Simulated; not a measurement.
**Run report: CH3SZn (charge −3), single-point calculation**

CH3SZn, charge −3, computed with RKS HSE06-d3bj/def2-mTZVP.

Some settings of this run were made unusual or wrong on purpose. The geometry comes from this level: PBE0-D4/def2-TZVP.

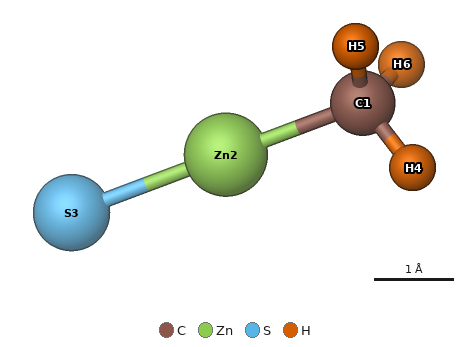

*The structure as given in the input (ball-and-stick view, seen at a tilt; atoms are numbered from 1 in the order of the input). Sticks mark near contacts.*

Bond lengths as drawn: C–H 1.09 Å, C–Zn 1.93 Å and S–Zn 2.18 Å.

Outcome:

| quantity | value |
| --- | --- |
| outcome | converged |
| total energy | −60315.5585 eV |
| mean-field energy | −60315.4847 eV |
| dispersion energy | −0.0738 eV |
| SCF solution under orbital rotations | stable |
| hardware | 4 threads of AMD EPYC, 15 GiB of memory available, shared host |
| wall time | 0.7 s (CPU time 2.4 s) |
| peak memory | 0.18 GiB |

Diagnosis:

A setting was made wrong on purpose: charge. The program still converged, but the numbers can't be taken as results for the intended system.

Input file:
```yaml
crystal:
  periodic: [false, false, false]
  atoms:
    - {symbol: C, position_ang: [-0.496545, 0.474010, -0.428373]}
    - {symbol: Zn, position_ang: [0.693971, -0.674479, 0.571547]}
    - {symbol: S, position_ang: [2.037703, -1.968809, 1.695977]}
    - {symbol: H, position_ang: [-1.383169, -0.076952, -0.748589]}
    - {symbol: H, position_ang: [0.006392, 0.860355, -1.317648]}
    - {symbol: H, position_ang: [-0.816250, 1.321777, 0.180786]}
basis:
  gaussian: {orbitals: def2-mTZVP}
total_charge: -3
hamiltonian: {xc: {name: HSE06}, dispersion: d3bj}
```

Run as:
```bash
dft run in.yaml --threads 4 --pin off --events-out ev --progress --plain --max-ram 10444MiB
```

The program's output:
```
Functional definition: HSE06
  name "HSE06"
  cite "Heyd, Scuseria & Ernzerhof, J. Chem. Phys. 118, 8207 (2003) doi:10.1063/1.1564060"
  cite "Krukau, Vydrov, Izmaylov & Scuseria, J. Chem. Phys. 125, 224106 (2006) doi:10.1063/1.2404663"
  cite "Heyd & Scuseria, J. Chem. Phys. 120, 7274 (2004) doi:10.1063/1.1668634"
  cite "Ernzerhof & Perdew, J. Chem. Phys. 109, 3313 (1998) doi:10.1063/1.476928"
  cite "Perdew, Burke & Ernzerhof, Phys. Rev. Lett. 77, 3865 (1996) doi:10.1103/PhysRevLett.77.3865"
  parent pbe
  parameter a = 0.25
  parameter omega = 0.11/bohr
  # The whole range is PBE's own exchange, as in plane waves. The composition of these papers is wPBEh.
  exchange = pbe_x - a*pbe_x_sr(omega) + a*exact_x_sr(omega)
  correlation = pbe_c
839 factors; integrals over basis functions are off by at most 1.0e-3 eV
76 factors; integrals over basis functions are off by at most 3.9e-7 eV
mean field evaluation 1: about -60309.2104 eV, gradient 6.1e1 eV
mean field evaluation 2: about -60299.0660 eV, gradient 1.2e2 eV
mean field evaluation 4: about -60315.2392 eV, gradient 4.4e0 eV
mean field evaluation 8: about -60315.4829 eV, gradient 7.7e-1 eV
mean field evaluation 16: about -60315.4852 eV, gradient 3.7e-4 eV
a density is far from that of the atoms, so the factors are made again for it
872 factors; integrals over basis functions are off by at most 3.8e-4 eV
76 factors; integrals over basis functions are off by at most 3.9e-7 eV
mean field -60315.48467070 eV, -2216.5531783444 hartree, gradient 1.5e-5 eV, S^2 0.000000; 0 other end points of the search recorded, 0 dependent functions left out
reference -60315.48470362 eV, -2216.5531795539 hartree; 29, 29 occupied and 54, 54 virtual orbitals, 872 factors
Total energy: -60315.55850104 eV, -2216.5558915592 hartree
```
